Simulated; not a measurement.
Geometry relaxation, with input and output: C2H6

- system: C2H6
- method: RKS PBE0-D4/def2-TZVP

Figures and captions count atoms from 1; the log counts them from 0 in places.

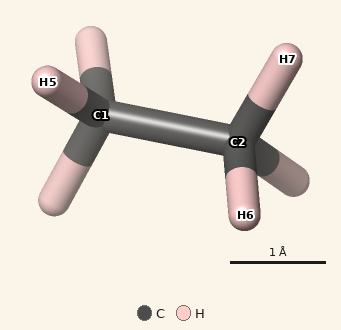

*The input geometry (stick view, seen at a tilt; atoms are numbered from 1 in the order of the input).*

Bond lengths as drawn: C–C 1.52 Å and C–H 1.09 to 1.10 Å.

### Input file
```yaml
crystal:
  periodic: [false, false, false]
  atoms:
    - {symbol: C, position_ang: [-0.056565, 0.686113, 1.448914]}
    - {symbol: C, position_ang: [0.059302, -0.769875, 1.027787]}
    - {symbol: H, position_ang: [-0.107644, 1.381823, 0.602858]}
    - {symbol: H, position_ang: [-0.954927, 0.848978, 2.045112]}
    - {symbol: H, position_ang: [0.800863, 0.986632, 2.051838]}
    - {symbol: H, position_ang: [0.108981, -1.432193, 1.893462]}
    - {symbol: H, position_ang: [0.982451, -0.976847, 0.467438]}
    - {symbol: H, position_ang: [-0.817117, -1.118729, 0.462676]}
basis:
  gaussian: {orbitals: def2-TZVP}
hamiltonian: {xc: pbe0, dispersion: d4}
relax: {f_tol: 0.005, max_steps: 200}
```

Run as:
```bash
dft run in.yaml --threads 4 --pin off --events-out ev --progress --plain --max-ram 9574MiB
```

### Log
```
Functional definition: PBE0
  name "PBE0"
  cite "Adamo & Barone, J. Chem. Phys. 110, 6158 (1999) doi:10.1063/1.478522"
  cite "Perdew, Burke & Ernzerhof, Phys. Rev. Lett. 77, 3865 (1996) doi:10.1103/PhysRevLett.77.3865"
  parent pbe
  parameter a = 0.25
  parameter kappa = 0.804
  parameter beta = 0.06672455060314922
  exchange = (1 - a)*pbe_x(kappa = kappa, mu = beta*pi^2/3) + a*exact_x
  correlation = pbe_c(beta = beta)
624 factors; their error is unknown
mean field evaluation 1: about -2163.4714 eV, gradient 5.4e1 eV
mean field evaluation 2: about -2160.9688 eV, gradient 6.0e1 eV
mean field evaluation 4: about -2170.1071 eV, gradient 5.6e-1 eV
mean field evaluation 8: about -2170.0919 eV, gradient 4.8e-2 eV
mean field -2170.09194818 eV, -79.7494081546 hartree, gradient 4.5e-6 eV, S^2 0.000000; 0 other end points of the search recorded, 0 dependent functions left out
the calculation of the forces begins
reference -2170.09197389 eV, -79.7494090993 hartree; 9, 9 occupied and 89, 89 virtual orbitals, 624 factors
relax step   1: F+E_penalty+E_count = -2170.15155570 eV  Δ(F+E_penalty+E_count) = +0.000e0 eV  max|allowed force component| = 3.244e-1 eV/Å  Δτ_max = 0.0000 Å  (23 SCF iters, accepted)
these checks for a lower state are left out or cut short: starts, cluster_reference, orbital_swaps, neighbouring_geometries, increment
624 factors; their error is unknown
mean field evaluation 16: about -2170.1288 eV, gradient 5.4e-3 eV
mean field -2170.11257409 eV, -79.7501661427 hartree, gradient 1.4e-5 eV, S^2 0.000000; 0 other end points of the search recorded, 0 dependent functions left out
the calculation of the forces begins
reference -2170.11259970 eV, -79.7501670839 hartree; 9, 9 occupied and 89, 89 virtual orbitals, 624 factors
relax step   2: F+E_penalty+E_count = -2170.17221868 eV  Δ(F+E_penalty+E_count) = -2.066e-2 eV  max|allowed force component| = 1.538e-1 eV/Å  Δτ_max = 0.0375 Å  (26 SCF iters, accepted)
these checks for a lower state are left out or cut short: starts, cluster_reference, orbital_swaps, neighbouring_geometries, increment
624 factors; their error is unknown
mean field -2170.11361190 eV, -79.7502042813 hartree, gradient 1.4e-5 eV, S^2 0.000000; 0 other end points of the search recorded, 0 dependent functions left out
the calculation of the forces begins
reference -2170.11363747 eV, -79.7502052213 hartree; 9, 9 occupied and 89, 89 virtual orbitals, 624 factors
relax step   3: F+E_penalty+E_count = -2170.17325732 eV  Δ(F+E_penalty+E_count) = -1.039e-3 eV  max|allowed force component| = 2.747e-2 eV/Å  Δτ_max = 0.0094 Å  (27 SCF iters, accepted)
these checks for a lower state are left out or cut short: starts, cluster_reference, orbital_swaps, neighbouring_geometries, increment
624 factors; their error is unknown
mean field evaluation 32: about -2170.1136 eV, gradient 1.3e-4 eV
mean field -2170.11362750 eV, -79.7502048548 hartree, gradient 1.4e-5 eV, S^2 0.000000; 0 other end points of the search recorded, 0 dependent functions left out
the calculation of the forces begins
reference -2170.11365307 eV, -79.7502057946 hartree; 9, 9 occupied and 89, 89 virtual orbitals, 624 factors
relax step   4: F+E_penalty+E_count = -2170.17327069 eV  Δ(F+E_penalty+E_count) = -1.337e-5 eV  max|allowed force component| = 3.268e-3 eV/Å  Δτ_max = 0.0005 Å  (27 SCF iters, accepted)
```

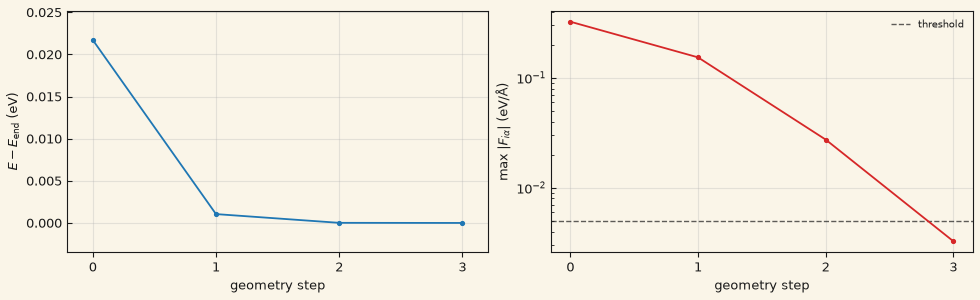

*Progress of the relaxation, step by step (the first geometry is step 0 here and step 1 in the log).*

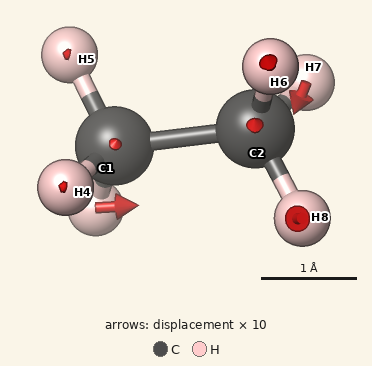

*The starting structure with the displacements as red arrows, magnified 10 times (ball-and-stick view, seen at a tilt). The two geometries are laid on each other by the best rigid fit.*

The largest move after the best rigid fit is that of H3, 0.047 Å. Largest moves by element: H 0.047 Å, C 0.017 Å. Among the angles that change: H6–C2–H7 104.6° → 107.5°, H7–C2–H8 110.3° → 107.5°, C2–C1–H3 113.4° → 111.4°. After 3 geometry steps the energy has fallen by 0.022 eV. The largest force component goes from 0.32 to 0.0033 eV/Å. (Atoms are counted from 1 in the order of the input.)

```
624 factors; their error is unknown
mean field -2170.11362750 eV, -79.7502048548 hartree, gradient 1.4e-5 eV, S^2 0.000000; 1 other end points of the search recorded, 0 dependent functions left out
the calculation of the forces begins
reference -2170.11365307 eV, -79.7502057946 hartree; 9, 9 occupied and 89, 89 virtual orbitals, 624 factors
Total energy: -2170.17329626 eV, -79.7523976414 hartree
Atom 0 at    -0.055989     0.679041     1.456592 Å, force    -0.000230     0.002978     0.003268 eV/Å
Atom 1 at     0.059826    -0.777581     1.043421 Å, force     0.000199    -0.002676    -0.003003 eV/Å
Atom 2 at    -0.104817     1.338006     0.586360 Å, force     0.000038    -0.000811    -0.000701 eV/Å
Atom 3 at    -0.955446     0.854405     2.051670 Å, force    -0.000813     0.000450     0.000344 eV/Å
Atom 4 at     0.801048     0.992380     2.057590 Å, force     0.000761     0.000601     0.000315 eV/Å
Atom 5 at     0.108804    -1.436534     1.913654 Å, force    -0.000091     0.000806     0.000679 eV/Å
Atom 6 at     0.959224    -0.952884     0.448235 Å, force     0.000668    -0.000626    -0.000425 eV/Å
Atom 7 at    -0.797306    -1.090932     0.442563 Å, force    -0.000530    -0.000722    -0.000477 eV/Å
Dipole moment:    -0.000000     0.000001     0.000002 e Å
```

### Trajectory as extended XYZ (Å, eV, eV/Å), 4 frames, from step=1 to step=4
```
8
Properties=species:S:1:pos:R:3:forces:R:3 step=1 energy=-2170.15156
C    -0.0566    0.6861    1.4489    0.0004   0.0144  -0.1205
C     0.0593   -0.7699    1.0278    0.0190  -0.2740  -0.0019
H    -0.1076    1.3818    0.6029    0.0151  -0.2077  -0.0092
H    -0.9549    0.8490    2.0451   -0.0446   0.0116   0.0752
H     0.8009    0.9866    2.0518    0.0421   0.0182   0.0764
H     0.1090   -1.4322    1.8935   -0.0053   0.0707   0.2256
H     0.9825   -0.9768    0.4674   -0.3244   0.1582  -0.1233
H    -0.8171   -1.1187    0.4627    0.2978   0.2086  -0.1223
8
Properties=species:S:1:pos:R:3:forces:R:3 step=2 energy=-2170.17222
C    -0.0561    0.6798    1.4557   -0.0043   0.0631  -0.0672
C     0.0596   -0.7745    1.0399    0.0107  -0.1538  -0.0001
H    -0.1051    1.3469    0.5894    0.0038  -0.0547   0.0293
H    -0.9559    0.8518    2.0502   -0.0059   0.0077   0.0199
H     0.8016    0.9898    2.0567    0.0045   0.0085   0.0198
H     0.1089   -1.4330    1.9122   -0.0023   0.0309  -0.0096
H     0.9642   -0.9580    0.4505   -0.0926   0.0418   0.0035
H    -0.8018   -1.0970    0.4454    0.0861   0.0565   0.0044
8
Properties=species:S:1:pos:R:3:forces:R:3 step=3 energy=-2170.17326
C    -0.0560    0.6787    1.4566   -0.0021   0.0262   0.0052
C     0.0598   -0.7771    1.0433    0.0022  -0.0275  -0.0052
H    -0.1047    1.3379    0.5866    0.0000  -0.0003  -0.0014
H    -0.9554    0.8544    2.0516   -0.0007  -0.0014   0.0004
H     0.8009    0.9923    2.0577    0.0009  -0.0012   0.0003
H     0.1089   -1.4361    1.9136    0.0000  -0.0005   0.0013
H     0.9591   -0.9531    0.4482    0.0009   0.0024  -0.0003
H    -0.7972   -1.0912    0.4426   -0.0011   0.0023  -0.0004
8
Properties=species:S:1:pos:R:3:forces:R:3 step=4 energy=-2170.17327
C    -0.0560    0.6790    1.4566   -0.0002   0.0030   0.0033
C     0.0598   -0.7776    1.0434    0.0002  -0.0027  -0.0030
H    -0.1048    1.3380    0.5864    0.0000  -0.0008  -0.0007
H    -0.9554    0.8544    2.0517   -0.0008   0.0004   0.0003
H     0.8010    0.9924    2.0576    0.0008   0.0006   0.0003
H     0.1088   -1.4365    1.9137   -0.0001   0.0008   0.0007
H     0.9592   -0.9529    0.4482    0.0007  -0.0006  -0.0004
H    -0.7973   -1.0909    0.4426   -0.0005  -0.0007  -0.0005
```

### Results in brief

```json
{"quantity": "outcome", "value": "converged"}
{"quantity": "total energy", "value": "−2170.1733 eV"}
{"quantity": "mean-field energy", "value": "−2170.1137 eV"}
{"quantity": "dispersion energy", "value": "−0.0596 eV"}
{"quantity": "SCF solution under orbital rotations", "value": "stable"}
{"quantity": "largest force (length of the vector) at the end", "value": "0.004 eV/Å"}
{"quantity": "dipole moment", "value": "0.00 D"}
{"quantity": "hardware", "value": "4 threads of Arm Neoverse V2, 23 GiB of memory available, shared host"}
{"quantity": "wall time", "value": "2.4 s (CPU time 8.3 s)"}
{"quantity": "peak memory", "value": "0.55 GiB"}
```
